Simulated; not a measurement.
**TaN: single-point calculation**

- system: TaN (2 atoms in the cell)
- method: DFT PBEsol, scalar-relativistic, plane waves, PAW, PAW set soft_1, no spin polarisation

The structure derives from an entry of the Crystallography Open Database. Figures and captions count atoms from 1; the log counts them from 0 in places.

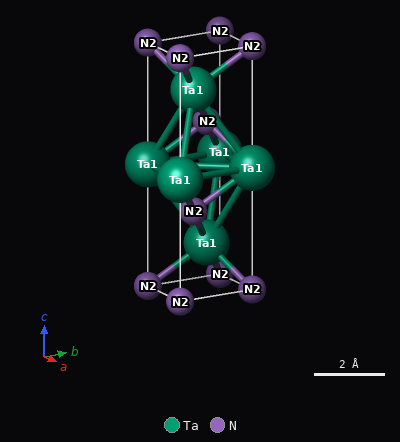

Figure 1. The input geometry (ball-and-stick view of the cell 3 times as large as that of the calculation, set on its symmetry axes, seen slightly off an axis; atoms are numbered from 1 in the order of the input). Near neighbours in the crystal (not all of them lie inside the picture): Ta has 6 N at 2.13 Å and 12 Ta at 2.95 to 3.07 Å; N has 6 Ta at 2.13 Å.

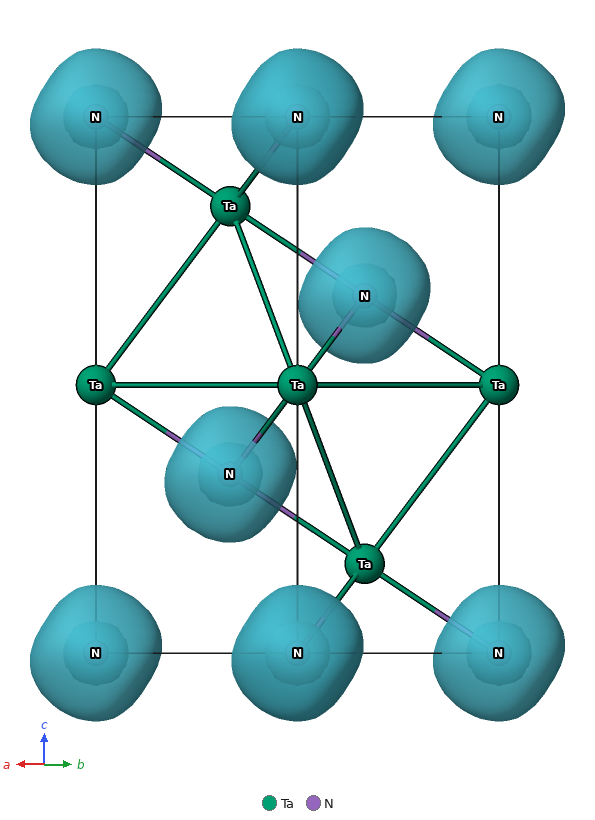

Figure 2. Isosurface of the ELF at 0.65 (cyan), seen along [110]. Only the valence region is drawn (cores and ρ < 0.01 e/Å³ removed). Sticks mark near contacts. The outline is the cell set on symmetry axes. Along the contacts the grid gives the following. Ta–N (2.13 Å): the ELF peaks at about 0.80 in the valence shell of N, 0.6 Å from its nucleus, and drops to about 0.15 between the two atoms; no shared pair; the contact is polar. Ta–Ta (2.95 Å): the ELF is about 0.20 at the midpoint; no shared electron pair. Core electrons are frozen (PAW), so the fields are smoothed inside the atomic spheres.

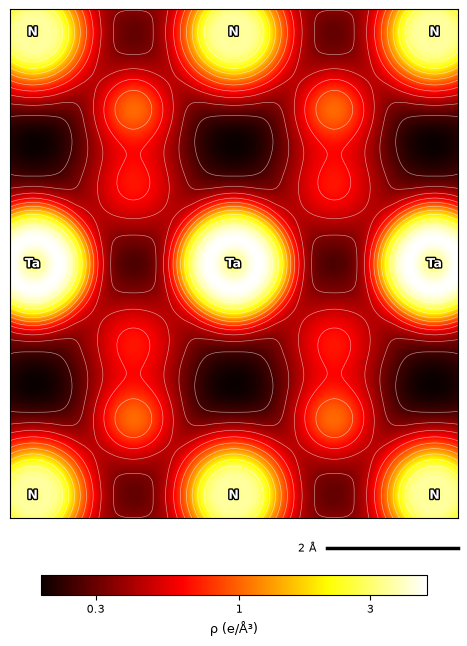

Figure 3. Valence charge density (pseudo) on the (100) plane of the conventional cell. The section cuts through Ta and N sites. Ta–Ta (3.07 Å): ρ at the midpoint is about 0.26 e/Å³. Away from the nuclei the density in this plane falls to 0.19 e/Å³ at its lowest.

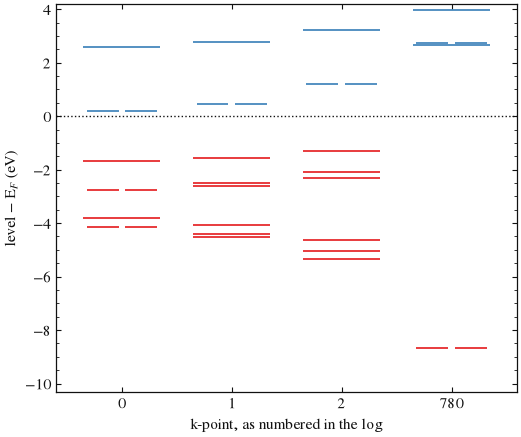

Figure 4. Kohn–Sham levels near the Fermi level (dotted) at the few k-points that the log prints; levels within 0.02 eV of each other stand side by side. The system is metallic on the full mesh.

These pictures come from the run below.

**Input**
```yaml
crystal:
  lattice:
    - [-0.085245705, 2.0856975463, 2.0856975463]
    - [2.0856975463, -0.085245705, 2.0856975463]
    - [2.0856975463, 2.0856975463, -0.085245705]
  atoms:
    - { symbol: Ta, position: [0.5, 0.5, 0.5] }
    - { symbol: "N", position: [0.0, 0.0, 0.0] }
basis:
  ecutwfc: 520.0
kpoints:
  mp_grid: { grid: [20, 20, 20] }
hamiltonian:
  xc: pbesol
  pseudopotentials: { kind: paw, paw: { folder: soft_1 } }
scf:
  occupations: { method: gaussian, width: 0.15 }
output:
  forces: true
  stress: true
  eigenvalues: true
  write_density: true
  write_potential: true
  elf: true
  volumetric_format: npy
```

Launch command:
```bash
dft run input.yaml --threads 1 --pin off --max-ram 2048MiB --backend cpu --events-out ev --progress --plain --runs-dir out
```

**What the program printed**
```
Warning: [file] the record states the generating functional pbe (its physics header spells it `PBE`), which answers neither for hamiltonian.xc's functional nor for the pbesol family's — results may be inconsistent (PPs are generated against a specific XC)
Warning: [file] the record states the generating functional pbe (its physics header spells it `PBE`), which answers neither for hamiltonian.xc's functional nor for the pbesol family's — results may be inconsistent (PPs are generated against a specific XC)
Engine: dft, x86_64-unknown-linux-gnu
Pseudopotentials: kind: paw
Pseudopotential: Ta, paw, valence charge 13, recommended cutoff 420 eV (normal), [file]
Pseudopotential: N, paw, valence charge 5, recommended cutoff 420 eV (normal), [file]
Functional definition: PBEsol
  exchange = pbesol_x
  correlation = pbesol_c
Crystal: 2 atoms, lattice volume = 19.258 Å³
Basis set: ecut = 520 eV, 525 PW (Γ), exchange–correlation on 48×48×48 points (8 copies of the dense FFT grid, shifted against one another)
Bands: 13, of which v1, the nominal top of the filled ones, is band 9 counted from 1 (8 counted from 0)
Symmetry: 12 space group operations
Space group: R-3m (ITA 166), of the structure as read, at distance tolerance 2.7e-5 Å
k-points: 781 of 8000
Non-local potential: Ta, projectors of the file, l = 0: 3, l = 1: 2, l = 2: 2, l = 3: 1
Non-local potential: N, projectors of the file, l = 0: 2, l = 1: 2, l = 2: 1
PAW form: soft (Blöchl's): semilocal exchange-correlation on the pseudo side does not see the compensation charge
PAW frozen core: Ta, regenerated for the run's functional, and the local potential with it (the file was generated under x = pbe(κ = 0.804, μ = 0.2195149727645171), c = pbe(β = 0.06672455060314922))
PAW frozen core: N, regenerated for the run's functional, and the local potential with it (the file was generated under x = pbe(κ = 0.804, μ = 0.2195149727645171), c = pbe(β = 0.06672455060314922))
PAW one-centre angular grid: Ta, 590 points (default); XC on 64 Gauss nodes
PAW one-centre angular grid: N, 110 points (default); XC on 64 Gauss nodes
Initial density: superposition of atomic densities (chi_scale 0.1, normalization cell, long waves kept (reshape's long-wave potential 0.00 eV rms))
Initial wavefunctions: pseudopotential atomic-orbital guess
Functional: x = pbesol(κ = 0.804, μ = 0.12345679012345678), c = pbesol(β = 0.046)
SCF iter   1: F=—  HF=-10187.932020 eV  |F-HF|=—  |Δ(HF+E_count)|=         —  Δρ=5.79e-2  dr2=6.51e-1  ethr=3.10e-3  ⟨swp⟩=5.0  Hψ=107226  notcnv=0  defer=28
automatic band count: the SCF goes on with 17 bands, as 13 were too few: the levels above may hold too much charge
preconditioner: auto → none  [metal: Δε(μ)=0.002 eV  Ē_g=17.125 eV  σ=0.150 eV  W_gap=0.01  n_scr=8 (ndim 8)  ℏωp=26.8 eV  f_vac=0.000  D(μ)=0.77/eV (n_scr^D=8)  sad-step TF]
SCF iter   2: F=—  HF=-10187.877807 eV  |F-HF|=—  |Δ(HF+E_count)|=   5.42e-2  Δρ=4.08e-2  dr2=3.55e-1  ethr=3.10e-3  ⟨swp⟩=1.0  Hψ=19525  notcnv=0  defer=55
SCF iter   3: F=—  HF=-10187.790973 eV  |F-HF|=—  |Δ(HF+E_count)|=   8.68e-2  Δρ=3.26e-3  dr2=5.35e-4  ethr=1.97e-3  ⟨swp⟩=2.5  Hψ=18464  notcnv=0  defer=126
SCF iter   4: F=—  HF=-10187.791369 eV  |F-HF|=—  |Δ(HF+E_count)|=   3.96e-4  Δρ=6.23e-4  dr2=8.91e-5  ethr=2.97e-6  ⟨swp⟩=2.7  Hψ=25242  notcnv=0  defer=1442
SCF iter   5: F=—  HF=-10187.791346 eV  |F-HF|=—  |Δ(HF+E_count)|=   2.26e-5  Δρ=7.03e-5  dr2=7.56e-7  ethr=4.95e-7  ⟨swp⟩=2.5  Hψ=16481  notcnv=0  defer=1673
SCF iter   6: F=-10187.791346 eV  HF=-10187.791346 eV  |F-HF|=4.91e-10  |Δ(HF+E_count)|=   1.29e-7  Δρ=8.07e-6  dr2=3.69e-9  ethr=5.56e-10  ⟨swp⟩=12.5  Hψ=86612  notcnv=0
SCF 1 converged in 6 iterations: F = -10187.791346 eV  dr2 = 3.69e-9
  greatest PAW one-centre occupation: 0.999 electrons in one spin orbital (limit 2), on the Ta atom at site 0 (counted from 0), in its partial waves of l = 0
SCF converged after 6 iterations
Free energy (F): -10187.791346 eV
Harris-Foulkes:  -10187.791346 eV  (|F-HF|=4.91e-10)
Internal energy: -10187.782099 eV  (E = F + TS)
E sigma→0 (E₀):  -10187.786723 eV
Entropy (-TS):   -0.009248 eV (-4.624 meV/atom)
Fermi energy:    23.767129 eV
--- Per-component energies (eV) ---
  E_band       = -9.476426
  E_kinetic    = 532.862631
  E_local      = -502.240616  (includes V_loc(G=0)·N_el)
  E_nonlocal   = 27.167442
  E_hartree    = 186.220888
  E_xc         = -381.663250
  E_vxc        = -313.654666  (∫ρ·V_xc dr)
  E_paw        = -8305.454749  (= ΣΔE_a)
  E_vpaw       = -126.053381  (= ΣTr[D̂ρ^β])
  E_aug_tail   = -0.000008  (compensation charges beyond the density's cutoff)
  E_ewald      = -1744.916247
  E_core_change = 0.241812  (= ΣΔE_core)
  E_smearing   = -0.009248  (= −TS)
  E_closure    = 0.000000  (closes the sum)
  Σ components = -10187.791346   (vs F -10187.791346, Δ=0.00e0)
--- Forces (eV/Å), atoms counted from 1 ---
  atom   1  Ta    -0.00000000     0.00000000     0.00000000
  atom   2  N     -0.00000000    -0.00000000     0.00000000
  max |Σ_I F_I| component: 1.12e-29 eV/Å
--- Stress (GPa, compression-positive) ---
       35.894110       3.553268       3.553268
        3.553268      35.894110       3.553268
        3.553268       3.553268      35.894110
  P = ⅓ Tr σ = 35.8941 GPa (358.941 kbar)
--- Band table (eV; the first three rows and the last of 781) ---
  k-point 0: bands = ["-45.4454", "-11.6840", "-11.6840", "-11.5319", "4.2147", "19.6356", "19.6356", "19.9695", "21.0065", "21.0065", "22.0855", "23.9438", "23.9438", "26.3654", "32.9781", "49.5580", "49.5580"]
  k-point 1: bands = ["-45.4433", "-11.7131", "-11.6856", "-11.5394", "4.2885", "19.2464", "19.3470", "19.7043", "21.1590", "21.2594", "22.1959", "24.2258", "24.2287", "26.5323", "33.1753", "48.1560", "48.6933"]
  k-point 2: bands = ["-45.4372", "-11.8016", "-11.6903", "-11.5557", "4.5040", "18.4248", "18.7320", "19.1487", "21.4726", "21.6708", "22.4556", "24.9553", "24.9599", "26.9960", "33.7429", "46.1716", "47.1634"]
  k-point 780: bands = ["-45.3289", "-12.9021", "-11.8423", "-11.8423", "8.0567", "12.6229", "15.0952", "15.0952", "26.4256", "26.4850", "26.4850", "27.7377", "32.8448", "32.8448", "36.0835", "36.0835", "38.0763"]
```

**Summary**

| quantity | value |
| --- | --- |
| outcome | converged |
| space group (tolerance 0.01 Å) | R-3m (166) |
| electrons treated | 18 |
| free energy | −10187.7913 eV |
| Fermi energy | 23.767 eV |
| gap on the k-point mesh | none (metallic) |
| pressure | 35.89 GPa |
| largest force (length of the vector) | under 0.001 eV/Å |
| hardware | 1 thread of AMD EPYC (Zen 5), 64 GiB of memory available, shared host |
| wall time | 8.7 s |
| peak memory | 0.61 GiB |

**Notes**

Warnings of the run: the PAW datasets were made with another functional. Spin–orbit coupling is left out, which matters for Ta. The cell is under a pressure of 36 GPa at this level, so it is not at its equilibrium volume.
